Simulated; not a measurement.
# CdS: ε₂ with and without spin–orbit coupling

Hawleyite (CdS), cubic, space group F4̄3m (No. 216); a = 5.833 Å. Both runs use PBE on 8 × 8 × 8 k-points, for independent particles; one adds spin–orbit coupling. The plot shows ε₂.

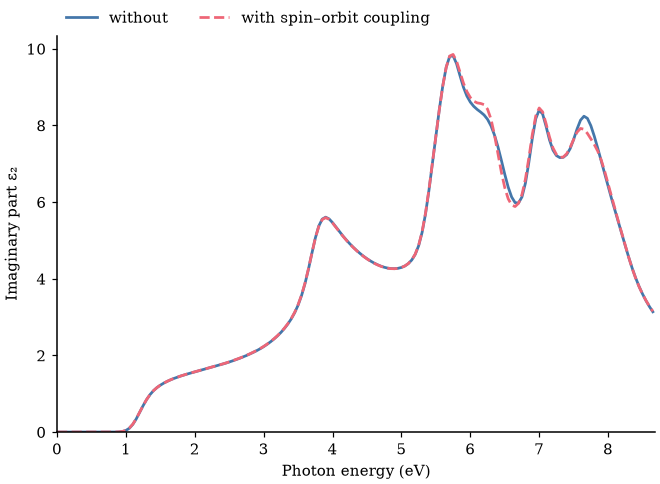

| run | smallest vertical gap (eV) | ε∞ | one peak of ε₂ (eV) |
| --- | --- | --- | --- |
| without | 1.15 | 6.51 | 5.7 |
| with spin–orbit coupling | 1.13 | 6.52 | 5.7 |

The coupling changes the smallest vertical gap by −0.02 eV. In the range drawn the two curves lie at most 4 % of the tallest peak apart. Small bumps can be left over from the k-mesh. The attraction between electron and hole is left out; it would move strength to lower energies. Local fields are left out. PBE as a rule gives too small a gap.

Unless a measurement is named, the values are calculated.

Measured cost of the runs behind these results (SCF and optical response, CdS, 2 atoms, k-mesh 7×7×7, cutoff 420 eV, dense mesh 8×8×8), all on 4 threads of Intel Xeon 6975P-C (Granite Rapids), shared host:

| level | wall time |
| --- | --- |
| PBE | 3.9 s |
| PBE, spin-orbit | 20 s |
